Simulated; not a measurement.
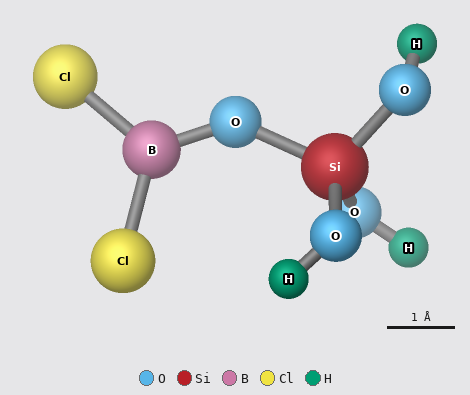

**Figure 1.** The starting structure (ball-and-stick view, seen at a tilt).

# Run report: BSiH3Cl2O4, molecular dynamics (part 1 of 2)

System: BSiH3Cl2O4, SMILES O[Si](O)(O)OB(Cl)Cl.
Method: RKS PBE-d3bjatm/6-31G*.

The geometry comes from this level: PBE0-D4/def2-TZVP.

### What the program printed
```
Functional definition: PBE
  name "PBE"
  cite "Perdew, Burke & Ernzerhof, Phys. Rev. Lett. 77, 3865 (1996) doi:10.1103/PhysRevLett.77.3865"
  parent pbe
  parameter kappa = 0.804
  parameter beta = 0.06672455060314922
  exchange = pbe_x(kappa = kappa, mu = beta*pi^2/3)
  correlation = pbe_c(beta = beta)
1473 factors; their error is unknown
mean field evaluation 1: about -41802.5312 eV, gradient 1.0e2 eV
mean field evaluation 2: about -41754.5029 eV, gradient 1.9e2 eV
mean field evaluation 4: about -41818.9186 eV, gradient 1.3e1 eV
mean field evaluation 8: about -41819.2175 eV, gradient 9.0e-2 eV
mean field evaluation 16: about -41819.1278 eV, gradient 2.1e-4 eV
mean field -41819.12780867 eV, -1536.8246009456 hartree, gradient 3.5e-5 eV, S^2 0.000000; 0 other end points of the search recorded, 0 dependent functions left out
the calculation of the forces begins
reference -41819.12784692 eV, -1536.8246023513 hartree; 44, 44 occupied and 94, 94 virtual orbitals, 1473 factors
md step     0: t =     0.00 fs  T =   454.5 K  F+E_penalty+E_count = -41819.44053178 eV  E_kin = 0.646300 eV  (30 SCF iters)
these checks for a lower state are left out or cut short: starts, cluster_reference, orbital_swaps, neighbouring_geometries, increment
1473 factors; their error is unknown
mean field -41819.08449029 eV, -1536.8230090245 hartree, gradient 2.3e-5 eV, S^2 0.000000; 0 other end points of the search recorded, 0 dependent functions left out
[... from here on the field's lines of each further geometry are left out, up to the last ...]
md step     1: t =     0.50 fs  T =   444.4 K  F+E_penalty+E_count = -41819.39724567 eV  E_kin = 0.631833 eV  (30 SCF iters)
md step     2: t =     1.00 fs  T =   427.2 K  F+E_penalty+E_count = -41819.32659870 eV  E_kin = 0.607485 eV  (30 SCF iters)
md step     3: t =     1.50 fs  T =   387.2 K  F+E_penalty+E_count = -41819.27233954 eV  E_kin = 0.550580 eV  (31 SCF iters)
md step     4: t =     2.00 fs  T =   388.2 K  F+E_penalty+E_count = -41819.26871502 eV  E_kin = 0.551904 eV  (31 SCF iters)
md step     5: t =     2.50 fs  T =   387.1 K  F+E_penalty+E_count = -41819.30129688 eV  E_kin = 0.550372 eV  (31 SCF iters)
md step     6: t =     3.00 fs  T =   422.4 K  F+E_penalty+E_count = -41819.33904434 eV  E_kin = 0.600532 eV  (31 SCF iters)
md step     7: t =     3.50 fs  T =   428.8 K  F+E_penalty+E_count = -41819.35455506 eV  E_kin = 0.609714 eV  (31 SCF iters)
md step     8: t =     4.00 fs  T =   439.5 K  F+E_penalty+E_count = -41819.33789578 eV  E_kin = 0.624959 eV  (31 SCF iters)
md step     9: t =     4.50 fs  T =   412.1 K  F+E_penalty+E_count = -41819.29607309 eV  E_kin = 0.585979 eV  (31 SCF iters)
md step    10: t =     5.00 fs  T =   392.5 K  F+E_penalty+E_count = -41819.24314479 eV  E_kin = 0.558065 eV  (31 SCF iters)
md step    11: t =     5.50 fs  T =   365.3 K  F+E_penalty+E_count = -41819.19329718 eV  E_kin = 0.519388 eV  (32 SCF iters)
md step    12: t =     6.00 fs  T =   329.9 K  F+E_penalty+E_count = -41819.15970534 eV  E_kin = 0.469127 eV  (31 SCF iters)
md step    13: t =     6.50 fs  T =   318.1 K  F+E_penalty+E_count = -41819.14883399 eV  E_kin = 0.452347 eV  (31 SCF iters)
md step    14: t =     7.00 fs  T =   324.0 K  F+E_penalty+E_count = -41819.15884822 eV  E_kin = 0.460704 eV  (31 SCF iters)
md step    15: t =     7.50 fs  T =   362.7 K  F+E_penalty+E_count = -41819.18218747 eV  E_kin = 0.515724 eV  (31 SCF iters)
md step    16: t =     8.00 fs  T =   390.4 K  F+E_penalty+E_count = -41819.20895604 eV  E_kin = 0.555147 eV  (31 SCF iters)
md step    17: t =     8.50 fs  T =   402.8 K  F+E_penalty+E_count = -41819.22885360 eV  E_kin = 0.572771 eV  (31 SCF iters)
md step    18: t =     9.00 fs  T =   418.7 K  F+E_penalty+E_count = -41819.22776292 eV  E_kin = 0.595336 eV  (31 SCF iters)
md step    19: t =     9.50 fs  T =   381.7 K  F+E_penalty+E_count = -41819.19559636 eV  E_kin = 0.542729 eV  (30 SCF iters)
the calculation of the forces begins
reference -41818.83388920 eV, -1536.8137996044 hartree; 44, 44 occupied and 94, 94 virtual orbitals, 1473 factors
1473 factors; their error is unknown
mean field evaluation 192: about -41818.8339 eV, gradient 2.6e-3 eV
mean field -41818.83385100 eV, -1536.8137982007 hartree, gradient 2.2e-5 eV, S^2 0.000000; 1 other end points of the search recorded, 0 dependent functions left out
the calculation of the forces begins
reference -41818.83388920 eV, -1536.8137996044 hartree; 44, 44 occupied and 94, 94 virtual orbitals, 1473 factors
md step    20: t =    10.00 fs  T =   350.3 K  F+E_penalty+E_count = -41819.14507284 eV  E_kin = 0.498134 eV  (30 SCF iters)
```

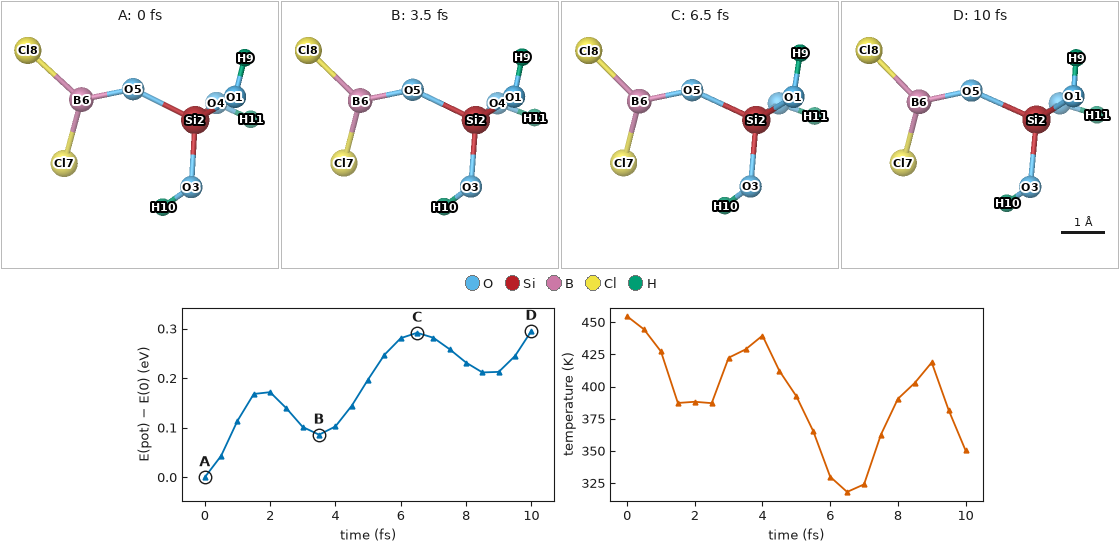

**Figure 2.** Frames of the molecular dynamics (ball-and-stick, seen at a tilt) above the curves, on which the letters mark them. The trajectory kept here has 21 frames over 10 fs. The temperature starts at 455 K, ranges from 318 to 455 K and averages 367 K over the second half. The potential energy ends 0.295 eV above its first value. After an unweighted best fit of the last frame on the first, the root-mean-square displacement is 0.11 Å, and H9 has moved furthest (0.19 Å).

```
Total energy: -41819.14511104 eV, -1536.8252367961 hartree
Atom 0 at     0.541718    -0.299968    -2.154285 Å, force     2.746167    -0.712917     0.280280 eV/Å
Atom 1 at     0.240394    -0.493825    -0.589015 Å, force    -0.566316    -0.218016     1.681249 eV/Å
Atom 2 at     1.716517    -0.690410     0.086232 Å, force     0.370655    -0.320212    -0.562059 eV/Å
Atom 3 at    -0.899169    -1.683909    -0.196543 Å, force     0.201964     1.484136     0.082243 eV/Å
Atom 4 at    -0.368281     1.001759    -0.039363 Å, force    -0.242956    -0.650052    -0.160713 eV/Å
Atom 5 at    -0.508976     1.620945     1.153356 Å, force    -0.128678    -0.946088    -1.337748 eV/Å
Atom 6 at     0.173395     0.976656     2.606388 Å, force     0.668042    -0.464023     1.181223 eV/Å
Atom 7 at    -1.520478     3.002451     1.220210 Å, force    -0.705634     1.305148     0.145752 eV/Å
Atom 8 at    -0.244038    -0.113601    -2.587226 Å, force    -2.883382     0.812340    -2.151978 eV/Å
Atom 9 at     1.611008    -0.765303     1.036096 Å, force     0.196231    -0.054935     1.067588 eV/Å
Atom 10 at    -0.754536    -2.602435    -0.460575 Å, force     0.343906    -0.235379    -0.225837 eV/Å
Dipole moment:    -0.203997    -0.501216    -0.143782 e Å
```

### Trajectory as extended XYZ (Å, eV, eV/Å), 19 of the 21 frames kept, from step=0 to step=20
```
11
Properties=species:S:1:pos:R:3:forces:R:3 step=0 time_fs=0.0 energy=-41819.44053 temperature=454.5
O     0.5192   -0.3680   -2.1624    0.9122   0.0277  -0.5616
Si    0.2366   -0.4757   -0.5733    0.0485  -0.2890   0.0728
O     1.6941   -0.7384    0.0800    0.9187  -0.2239  -0.4355
O    -0.8923   -1.5803   -0.1769   -1.0472   0.1486   0.4179
O    -0.4429    0.9348   -0.0429   -0.4145   0.5643  -0.2975
B    -0.5764    1.5674    1.1158    0.0043   0.0966   0.2118
Cl    0.1898    0.9616    2.5959    0.2201  -0.1671   0.3921
Cl   -1.5132    3.0407    1.2215   -0.2429   0.3662   0.0021
H    -0.2333   -0.2649   -2.7458   -0.6495   0.0957  -0.4246
H     1.7632   -0.6309    1.0314   -0.0037   0.1259   0.7701
H    -0.6793   -2.5031   -0.3228    0.2542  -0.7450  -0.1475
11
Properties=species:S:1:pos:R:3:forces:R:3 step=1 time_fs=0.5 energy=-41819.39725 temperature=444.4
O     0.5175   -0.3642   -2.1607    2.1173  -0.1413   0.2890
Si    0.2380   -0.4766   -0.5753   -0.0806  -0.2678   0.2476
O     1.6930   -0.7361    0.0795    0.9868  -0.2479  -0.5152
O    -0.8913   -1.5842   -0.1783   -0.9442  -0.0740   0.3577
O    -0.4394    0.9369   -0.0426   -0.4089   0.5530  -0.2103
B    -0.5737    1.5712    1.1192    0.0221  -0.0505   0.0218
Cl    0.1876    0.9621    2.5964    0.2514  -0.1833   0.4497
Cl   -1.5136    3.0381    1.2211   -0.2844   0.4486   0.0121
H    -0.2176   -0.2638   -2.7234   -1.8715   0.2697  -1.4261
H     1.7568   -0.6408    1.0303    0.0089   0.1268   0.8848
H    -0.6863   -2.5135   -0.3327    0.2031  -0.4333  -0.1112
11
Properties=species:S:1:pos:R:3:forces:R:3 step=2 time_fs=1.0 energy=-41819.32660 temperature=427.2
O     0.5161   -0.3603   -2.1588    3.2822  -0.3080   1.0723
Si    0.2393   -0.4778   -0.5771   -0.1975  -0.2494   0.4318
O     1.6922   -0.7336    0.0790    1.0572  -0.2572  -0.4639
O    -0.8905   -1.5884   -0.1798   -0.8360  -0.3565   0.2856
O    -0.4359    0.9389   -0.0421   -0.4058   0.5414  -0.1282
B    -0.5707    1.5749    1.1228    0.0307  -0.1864  -0.1691
Cl    0.1855    0.9628    2.5969    0.2867  -0.2022   0.5153
Cl   -1.5141    3.0356    1.2208   -0.3219   0.5251   0.0215
H    -0.2053   -0.2607   -2.7041   -3.0480   0.4423  -2.3637
H     1.7508   -0.6516    1.0319    0.0064   0.1133   0.8590
H    -0.6928   -2.5253   -0.3431    0.1460  -0.0623  -0.0608
11
Properties=species:S:1:pos:R:3:forces:R:3 step=3 time_fs=1.5 energy=-41819.27234 temperature=387.2
O     0.5153   -0.3567   -2.1564    3.9515  -0.4094   1.4231
Si    0.2404   -0.4791   -0.5788   -0.3318  -0.2259   0.6248
O     1.6918   -0.7306    0.0784    1.1367  -0.2604  -0.2822
O    -0.8899   -1.5929   -0.1813   -0.7276  -0.6558   0.2080
O    -0.4324    0.9413   -0.0416   -0.4013   0.5176  -0.0522
B    -0.5676    1.5784    1.1265    0.0338  -0.3093  -0.3604
Cl    0.1833    0.9636    2.5972    0.3245  -0.2243   0.5873
Cl   -1.5147    3.0333    1.2207   -0.3570   0.5966   0.0312
H    -0.2002   -0.2559   -2.6912   -3.7163   0.5510  -2.8848
H     1.7439   -0.6621    1.0356   -0.0036   0.0918   0.7066
H    -0.6986   -2.5380   -0.3534    0.0911   0.3280  -0.0013
11
Properties=species:S:1:pos:R:3:forces:R:3 step=4 time_fs=2.0 energy=-41819.26871 temperature=388.2
O     0.5152   -0.3534   -2.1535    3.8420  -0.4019   1.1389
Si    0.2416   -0.4804   -0.5804   -0.4803  -0.2101   0.8201
O     1.6915   -0.7274    0.0778    1.2208  -0.2629   0.0134
O    -0.8892   -1.5977   -0.1828   -0.6290  -0.9272   0.1344
O    -0.4288    0.9439   -0.0413   -0.3997   0.4921   0.0233
B    -0.5648    1.5816    1.1301    0.0368  -0.4230  -0.5497
Cl    0.1812    0.9642    2.5974    0.3620  -0.2480   0.6611
Cl   -1.5153    3.0310    1.2205   -0.3922   0.6659   0.0416
H    -0.2043   -0.2489   -2.6857   -3.5910   0.5528  -2.7847
H     1.7360   -0.6716    1.0413   -0.0168   0.0692   0.4438
H    -0.7039   -2.5510   -0.3623    0.0474   0.6931   0.0577
11
Properties=species:S:1:pos:R:3:forces:R:3 step=6 time_fs=3.0 energy=-41819.33904 temperature=422.4
O     0.5173   -0.3473   -2.1475    2.0368  -0.1264  -0.6550
Si    0.2434   -0.4822   -0.5833   -0.7423  -0.2172   1.2108
O     1.6919   -0.7208    0.0773    1.3190  -0.2804   0.5534
O    -0.8881   -1.6075   -0.1857   -0.4761  -1.2719   0.0187
O    -0.4216    0.9493   -0.0411   -0.4062   0.4535   0.1720
B    -0.5589    1.5875    1.1370    0.0276  -0.6159  -0.9142
Cl    0.1773    0.9657    2.5975    0.4401  -0.3006   0.8152
Cl   -1.5167    3.0264    1.2202   -0.4553   0.7906   0.0605
H    -0.2343   -0.2326   -2.6899   -1.7270   0.2977  -1.3662
H     1.7187   -0.6889    1.0526   -0.0236   0.0457  -0.0448
H    -0.7143   -2.5732   -0.3784    0.0067   1.2249   0.1495
11
Properties=species:S:1:pos:R:3:forces:R:3 step=7 time_fs=3.5 energy=-41819.35455 temperature=428.8
O     0.5193   -0.3446   -2.1443    0.8877   0.0634  -1.7228
Si    0.2442   -0.4831   -0.5845   -0.8856  -0.2270   1.4117
O     1.6922   -0.7176    0.0772    1.3543  -0.2978   0.8673
O    -0.8881   -1.6127   -0.1870   -0.4148  -1.2669  -0.0127
O    -0.4177    0.9526   -0.0408   -0.4062   0.4122   0.2153
B    -0.5558    1.5903    1.1399    0.0194  -0.6894  -1.0621
Cl    0.1756    0.9662    2.5974    0.4765  -0.3259   0.8887
Cl   -1.5174    3.0243    1.2202   -0.4838   0.8469   0.0700
H    -0.2562   -0.2236   -2.6959   -0.5424   0.1188  -0.4877
H     1.7095   -0.6966    1.0594   -0.0204   0.0422  -0.3326
H    -0.7197   -2.5809   -0.3839    0.0152   1.3236   0.1649
11
Properties=species:S:1:pos:R:3:forces:R:3 step=8 time_fs=4.0 energy=-41819.33790 temperature=439.5
O     0.5215   -0.3417   -2.1413   -0.1125   0.2379  -2.6496
Si    0.2448   -0.4841   -0.5857   -1.0282  -0.2366   1.6137
O     1.6928   -0.7145    0.0771    1.3690  -0.3197   1.1575
O    -0.8885   -1.6184   -0.1882   -0.3609  -1.1044  -0.0194
O    -0.4138    0.9562   -0.0405   -0.4011   0.3540   0.2408
B    -0.5527    1.5933    1.1427    0.0145  -0.7583  -1.1874
Cl    0.1744    0.9668    2.5975    0.5084  -0.3478   0.9532
Cl   -1.5180    3.0222    1.2201   -0.5136   0.9048   0.0805
H    -0.2788   -0.2128   -2.7021    0.4914  -0.0459   0.2613
H     1.7004   -0.7031    1.0658   -0.0105   0.0441  -0.6006
H    -0.7245   -2.5853   -0.3873    0.0436   1.2719   0.1502
```

Run time: the run behind this (11 atoms in its input) took 51 s of wall time on 4 threads of Arm Neoverse V1. The command was `dft run in.yaml --threads 4 --pin off --events-out ev --progress --plain --max-ram 11315MiB`. The host was shared, so the time is rough. The program was a development build.
